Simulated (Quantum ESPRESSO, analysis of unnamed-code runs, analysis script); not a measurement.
## In_Al in AlP (F-43m): levels and formation energies (Quantum ESPRESSO)

At which Fermi levels does In_Al in AlP (F-43m) change its charge? Model: a cell of 54 host atoms with 1 Al taken out and 1 In put in.

Method: Quantum ESPRESSO plane-wave DFT, PBEsol, GBRV 1.5 PBEsol potentials, in Quantum ESPRESSO 7.5.

## Step 1: The structure

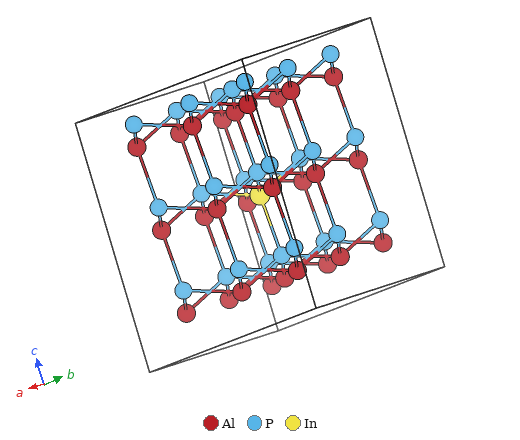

Start, viewed slightly off an axis; aluminium red, phosphorus blue, indium yellow.

The cell holds 54 atoms: 26 Al, 27 P and 1 In. Cell: a = 11.598 Å, b = 11.598 Å, c = 11.598 Å, α = 60.0°, β = 60.0°, γ = 60.0°. It derives from AlP (space group F-43m). Nearest the centre at fractional (0.333, 0.667, 0.667): In35 at 0.00 Å, P30 at 2.37 Å, P34 at 2.37 Å, P18 at 2.37 Å, P36 at 2.37 Å, Al47 at 3.87 Å, Al51 at 3.87 Å, Al53 at 3.87 Å.

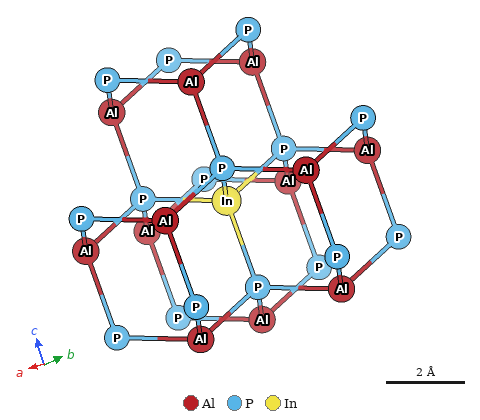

The atoms within 5 Å of the centre.

Coordinates:

```
CELL_PARAMETERS angstrom
0.00000 8.20136 8.20136
8.20136 0.00000 8.20136
8.20136 8.20136 0.00000
ATOMIC_POSITIONS crystal
Al 0.00000 0.00000 0.00000
P 0.08333 0.08333 0.08333
Al 0.00000 0.00000 0.33333
P 0.08333 0.08333 0.41667
Al 0.00000 0.00000 0.66667
P 0.08333 0.08333 0.75000
Al 0.00000 0.33333 0.00000
P 0.08333 0.41667 0.08333
Al 0.00000 0.33333 0.33333
P 0.08333 0.41667 0.41667
Al 0.00000 0.33333 0.66667
P 0.08333 0.41667 0.75000
Al 0.00000 0.66667 0.00000
P 0.08333 0.75000 0.08333
Al 0.00000 0.66667 0.33333
P 0.08333 0.75000 0.41667
Al 0.00000 0.66667 0.66667
P 0.08333 0.75000 0.75000
Al 0.33333 0.00000 0.00000
P 0.41667 0.08333 0.08333
Al 0.33333 0.00000 0.33333
P 0.41667 0.08333 0.41667
Al 0.33333 0.00000 0.66667
P 0.41667 0.08333 0.75000
Al 0.33333 0.33333 0.00000
P 0.41667 0.41667 0.08333
Al 0.33333 0.33333 0.33333
P 0.41667 0.41667 0.41667
Al 0.33333 0.33333 0.66667
P 0.41667 0.41667 0.75000
Al 0.33333 0.66667 0.00000
P 0.41667 0.75000 0.08333
Al 0.33333 0.66667 0.33333
P 0.41667 0.75000 0.41667
In 0.33333 0.66667 0.66667
P 0.41667 0.75000 0.75000
Al 0.66667 0.00000 0.00000
P 0.75000 0.08333 0.08333
Al 0.66667 0.00000 0.33333
P 0.75000 0.08333 0.41667
Al 0.66667 0.00000 0.66667
P 0.75000 0.08333 0.75000
Al 0.66667 0.33333 0.00000
P 0.75000 0.41667 0.08333
Al 0.66667 0.33333 0.33333
P 0.75000 0.41667 0.41667
Al 0.66667 0.33333 0.66667
P 0.75000 0.41667 0.75000
Al 0.66667 0.66667 0.00000
P 0.75000 0.75000 0.08333
Al 0.66667 0.66667 0.33333
P 0.75000 0.75000 0.41667
Al 0.66667 0.66667 0.66667
P 0.75000 0.75000 0.75000
```

The host's dielectric constants go in as inputs: 8.58 for the electrons alone, 10.80 with the ions, from a response run on this crystal (DFPT, PBEsol, ph.x of Quantum ESPRESSO) at that run's own cell.

The cell's shortest repeat is 11.6 Å.

## Step 2: Quantum ESPRESSO: the charge states

Each charge needs its own total energy at its own relaxed structure. These runs start from structures relaxed at a lower cutoff in the same cell. A uniform background keeps charged cells neutral.

Method: Quantum ESPRESSO plane-wave DFT, PBEsol, GBRV 1.5 PBEsol potentials. One state in full; the table below says how the others differ.

The input, pw.in:

```
&CONTROL
  calculation = 'relax'
  prefix = 'pwscf'
  outdir = './tmp'
  pseudo_dir = './pseudo'
  tprnfor = .true.
  disk_io = 'low'
  nstep = 70
  forc_conv_thr = 0.00097
  etot_conv_thr = 0.0001
/
&SYSTEM
  ibrav = 0
  nat = 54
  ntyp = 3
  ecutwfc = 40
  ecutrho = 324
  nbnd = 118
  occupations = 'fixed'
  nspin = 2
  starting_magnetization(1) = 0.1667
  starting_magnetization(2) = 0.1
  starting_magnetization(3) = 0.0385
  tot_magnetization = 1
  tot_charge = -1
  nosym = .true.
/
&ELECTRONS
  conv_thr = 5d-08
  electron_maxstep = 100
  mixing_beta = 0.3
/
&IONS
  ion_dynamics = 'bfgs'
/
ATOMIC_SPECIES
Al    26.9815 al_pbesol_v1.uspp.F.UPF
P     30.9738 p_pbesol_v1.5.uspp.F.UPF
In   114.8180 in_pbesol_v1.4.uspp.F.UPF
CELL_PARAMETERS angstrom
   0.0000000000    8.2013631476    8.2013631476
   8.2013631476    0.0000000000    8.2013631476
   8.2013631476    8.2013631476    0.0000000000
ATOMIC_POSITIONS crystal
Al     0.0002338447   -0.0001694006   -0.0001637256
P      0.0841260280    0.0832113320    0.0829880550
[... 10 atom lines left out ...]
Al    -0.0014856587    0.6668222194    0.0017061430
[... 3 atom lines left out ...]
Al    -0.0004683278    0.6654725003    0.6651373922
P      0.0692695125    0.7547935654    0.7539133551
[... 6 atom lines left out ...]
Al     0.3331556179    0.3318684610    0.0020084612
[... 3 atom lines left out ...]
Al     0.3317865845    0.3330177267    0.6651697359
P      0.4208731753    0.4028788288    0.7541085401
Al     0.3328683845    0.6662619728    0.0024939094
[... 1 atom line left out ...]
Al     0.3321469664    0.6653742287    0.3327609139
P      0.4213209196    0.7545411408    0.4021711766
In     0.3333852309    0.6669961405    0.6662775518
P      0.4216314639    0.7554722187    0.7547099001
[... 10 atom lines left out ...]
Al     0.6688328190    0.3316909175    0.6665188474
[... 6 atom lines left out ...]
P      0.7504120475    0.7501774453    0.7498480251
K_POINTS crystal
1
0.25 0.25 0.25 1.0
```

The input, pp_potential.in:

```
&INPUTPP
  prefix = 'pwscf'
  outdir = './tmp'
  filplot = 'potential.dat'
  plot_num = 11
/
&PLOT
  nfile = 1
  filepp(1) = 'potential.dat'
  iflag = 3
  output_format = 6
  fileout = 'potential.cube'
/
```

Launch:

```
OMP_NUM_THREADS=1 mpirun -n 4 pw.x -in pw.in > pw.out
OMP_NUM_THREADS=1 mpirun -n 4 pp.x -in pp_potential.in > pp_potential.out
```

The log of the run:

```text
[shortened: banners, details of potentials and solvers, and blank lines are left out]
     Message from routine setup:
     the system is metallic, specify occupations
     bravais-lattice index     =            0
     lattice parameter (alat)  =      21.9179  a.u.
     unit-cell volume          =    7445.3432 (a.u.)^3
     number of atoms/cell      =           54
     number of atomic types    =            3
     number of electrons       =       227.00 (up: 114.00, down: 113.00)
     number of Kohn-Sham states=          118
     kinetic-energy cutoff     =      40.0000  Ry
     charge density cutoff     =     324.0000  Ry
     scf convergence threshold =      5.0E-08
     mixing beta               =       0.3000
     number of iterations used =            8  plain     mixing
     energy convergence thresh.=      1.0E-04
     force convergence thresh. =      9.7E-04
     Exchange-correlation= SLA  PW   PSX  PSC
                           (   1   4  10   8   0   0   0)
     nstep                     =           70
     crystal axes: (cart. coord. in units of alat)
               a(1) = (   0.000000   0.707107   0.707107 )
               a(2) = (   0.707107   0.000000   0.707107 )
               a(3) = (   0.707107   0.707107   0.000000 )
     PseudoPot. # 1 for Al read from file:
     al_pbesol_v1.uspp.F.UPF
     Pseudo is Ultrasoft + core correction, Zval =  3.0
[...]
PseudoPot. # 2 for P  read from file:
     p_pbesol_v1.5.uspp.F.UPF
     Pseudo is Ultrasoft + core correction, Zval =  5.0
[...]
PseudoPot. # 3 for In read from file:
     in_pbesol_v1.4.uspp.F.UPF
[...]
Smooth grid:   254491 G-vectors     FFT dimensions: (  90,  90,  90)
     Generating pointlists ...
     new r_m :   0.0835 (alat units)  1.8302 (a.u.) for type    1
     new r_m :   0.0835 (alat units)  1.8302 (a.u.) for type    2
     new r_m :   0.0890 (alat units)  1.9497 (a.u.) for type    3
     starting charge     224.4346, renormalised to     227.0000
     Self-consistent Calculation
     iteration #  1     ecut=    40.00 Ry     beta= 0.30
     total energy              =    -724.82298792 Ry
     estimated scf accuracy    <       5.23648167 Ry
     total magnetization       =     1.00 Bohr mag/cell
[...]
iteration # 15     ecut=    40.00 Ry     beta= 0.30
[...]
k = 0.1768 0.1768 0.1768 ( 31782 PWs)   bands (ev):
    -8.6897  -8.6885  -8.6885  -8.5172  -8.5170  -6.3880  -5.7952  -5.4439
[...]
k = 0.1768 0.1768 0.1768 ( 31782 PWs)   bands (ev):
    -8.6866  -8.6866  -8.6848  -8.5149  -8.5147  -6.3727  -5.7810  -5.4321
[...]
highest occupied, lowest unoccupied level (ev):     7.0184    7.1069
!    total energy              =    -725.70602454 Ry
     estimated scf accuracy    <       0.00000003 Ry
[...]
total magnetization       =     1.00 Bohr mag/cell
     absolute magnetization    =     1.09 Bohr mag/cell
     convergence has been achieved in  15 iterations
     Forces acting on atoms (cartesian axes, Ry/au):
     atom    1 type  1   force =     0.00054959   -0.00035080   -0.00035002
[...]
Total force =     0.003089     Total SCF correction =     0.000354
[...]
bfgs converged in   1 scf cycles and   0 bfgs steps
[...]
End of BFGS Geometry Optimization
     Final energy             =    -725.7060245409 Ry
[...]
ATOMIC_POSITIONS (crystal)
Al               0.0002338447       -0.0001694006       -0.0001637256
[...]
JOB DONE.
```

Wall time 4.4 min (4 MPI ranks of Arm Neoverse V1, shared host); peak memory 4 GiB; 18 min of CPU time.

The runs, on 4 MPI ranks of Arm Neoverse V1, shared host:

| charge | moment held (μB) | k-points | occupations | outcome | force calls | largest force component (eV/Å) | time |
| --- | --- | --- | --- | --- | --- | --- | --- |
| 0 | no spin | one point at (¼, ¼, ¼) | fixed | converged | 3 | 0.022 | 4.1 min |
| 0 | no spin | 2×2×2 shifted by half a step | fixed | converged | 1 | 0.055 | 6.3 min |
| −1 | 1 | one point at (¼, ¼, ¼) | fixed | converged | 1 | 0.015 | 4.4 min |
| −1 | 1 | 2×2×2 shifted by half a step | fixed | converged | 1 | 0.11 | 13 min |
| +1 | 1 | one point at (¼, ¼, ¼) | fixed | converged | 2 | 0.022 | 5.4 min |
| +1 | 1 | 2×2×2 shifted by half a step | fixed | converged | 1 | 0.12 | 11 min |

## Step 3: Corrections and levels

A charged cell interacts with its periodic copies and the background. The energy of a point charge, screened by the host's static dielectric constant, removes the leading part. The potential at far atoms (Gaussian weight of 0.7 Å), less the host's and less the model's, gives a shift, which enters times the charge.

The host is the defect-free supercell at the same k-points; band edges come from the unit cell, dense mesh. Chemical potentials: Al (fcc), In (body-centred tetragonal) and P (black phosphorus), in the same program.

Quantum ESPRESSO, by state, in eV:

| charge | moment (μB) | energy over the host, electrons at the valence top | point-charge term | shift at far sites | its spread | correction |
| --- | --- | --- | --- | --- | --- | --- |
| 0 | 0 | -1720.53 | 0.000 | 0.132 | 0.004 | 0.000 |
| −1 | 1 | -1718.60 | 0.186 | 0.194 | 0.025 | -0.008 |
| +1 | 1 | -1720.56 | 0.186 | 0.060 | 0.013 | 0.246 |

Potentials at atomic sites for charge −1, some of the atoms:

| atom | distance from the model charge, at the starting site (Å) | potential less the host's (eV) | point-charge model (eV) |
| --- | --- | --- | --- |
| P30 | 2.498 | 0.069 | 0.177 |
| P36 | 2.511 | 0.083 | 0.174 |
| Al33 | 3.887 | 0.133 | 0.010 |
| Al47 | 3.888 | 0.121 | 0.010 |
| Al51 | 3.892 | 0.121 | 0.009 |
| Al23 | 3.898 | 0.124 | 0.009 |
| P46 | 4.525 | 0.110 | -0.027 |
| P14 | 4.534 | 0.099 | -0.028 |
| P6 | 4.536 | 0.097 | -0.028 |
| P12 | 4.543 | 0.135 | -0.028 |
| Al39 | 5.465 | 0.137 | -0.063 |
| Al3 | 5.487 | 0.137 | -0.063 |
| P20 | 5.955 | 0.113 | -0.052 |
| P32 | 5.955 | 0.118 | -0.052 |
| Al41 | 6.689 | 0.132 | -0.063 |
| Al15 | 6.692 | 0.134 | -0.063 |
| P10 | 7.096 | 0.176 | -0.065 |
| P44 | 7.099 | 0.122 | -0.077 |

Levels between the charges obtained, the lowest state of each, in eV from the valence top:

```csv
level,corrected,uncorrected
(+1/0),-0.218,0.028
(0/−1),1.923,1.931
```

Limit set by the element alone; other compounds of these elements are not counted. Chemical potentials from the elements' reference states: Al 0.00 eV, P -1.14 eV, In 0.00 eV. Formation energies (Al-rich), with the Fermi level at the valence top and at the conduction bottom (gap 1.45 eV):

```csv
charge,at valence top (eV),at conduction bottom (eV),correction included (eV)
+1,1.06,2.51,0.25
0,0.84,0.84,0.00
−1,2.77,1.32,-0.01
```

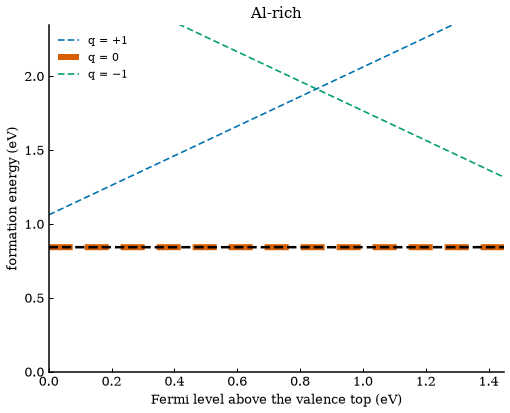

Formation energy against Fermi level; the thick line follows the lowest charge state.

Limit set by the element alone; other compounds of these elements are not counted. Chemical potentials from the elements' reference states: P 0.00 eV, Al -1.14 eV, In 0.00 eV. Formation energies (P-rich), with the Fermi level at the valence top and at the conduction bottom (gap 1.45 eV):

```
charge  at valence top (eV)  at conduction bottom (eV)  correction included (eV)
    +1                -0.08                       1.37                      0.25
     0                -0.30                      -0.30                      0.00
    −1                 1.62                       0.17                     -0.01
```

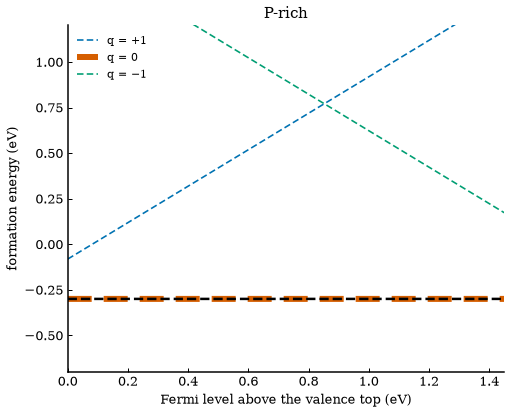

Formation energy against Fermi level; the thick line follows the lowest charge state.

## Step 4: Outcome

* gap of the host: 1.45 eV
* formation energy at charge 0, Fermi level at the valence top, the exchanged atoms from their elements: 0.84 eV

With Quantum ESPRESSO, In_Al has no stable level inside the gap between charges −1 and +1 (the lowest state changes at (+1/0) -0.22 and (0/−1) 1.92 eV), in a gap of 1.45 eV. The largest correction, 0.246 eV at charge +1, is 0.186 eV from the point charge and 0.060 eV from the shift. Of the steps between neighbouring charges, (+1/0) (-0.22 eV) and (0/−1) (1.92 eV) lie outside the gap. Where such a step puts a carrier into a host band, it costs more at these k-points than at the band edge (no band-filling term is applied), and its value means little; where the carrier stays bound, the too small gap or a large relaxation puts the step outside. At charge −1 the farther half of the atoms holds 50 % of the site moments, so the unpaired carrier is spread over the cell. At charge −1 the highest filled level, taken at these k-points, reaches the height of the host's conduction bottom or passes it, so a bound state there is at best a resonance with the band. At charge +1 the lowest empty level stands within 0.1 eV of the host's valence top or under it, so that hole isn't clearly bound. At the relaxations' single k-point the defect-free supercell missed the unit cell's energy by 0.09 eV an atom, so the energies were taken again on a 2×2×2 mesh, where forces reach 0.12 eV/Å: the structures are not quite minima there. Under P-rich conditions the lowest formation energy of the charges run is negative for Fermi levels from 0.00 to 1.45 eV. The foreign element is taken from its own standard phase; compounds that it forms with the host's elements would lower its chemical potential, for oxides and fluorides by several eV, and raise these energies as much. Limits: PBEsol makes the gap too small and tends to spread out bound carriers; spin–orbit coupling, which can matter with heavy atoms, is left out; force components of up to 0.12 eV/Å remain in a run at the final settings.

[Logs are printed without paths, hosts, clocks, repeated set-up lines and the standing remarks that a program may print on its own settings, such as how far it seeks lower states.]

[Hosts, paths, dates, database ids (printed as entryN), source tags and the programs' standing remarks are cut or masked in the printed files.]

[Where a table of states has a column of steps, it counts the stored structures, which are thinned; the runs took as many ionic steps or more.]

[For some hosts the program warned that the k-mesh of the response run may be too coarse for force constants and the static dielectric constant; such warnings are not shown here.]
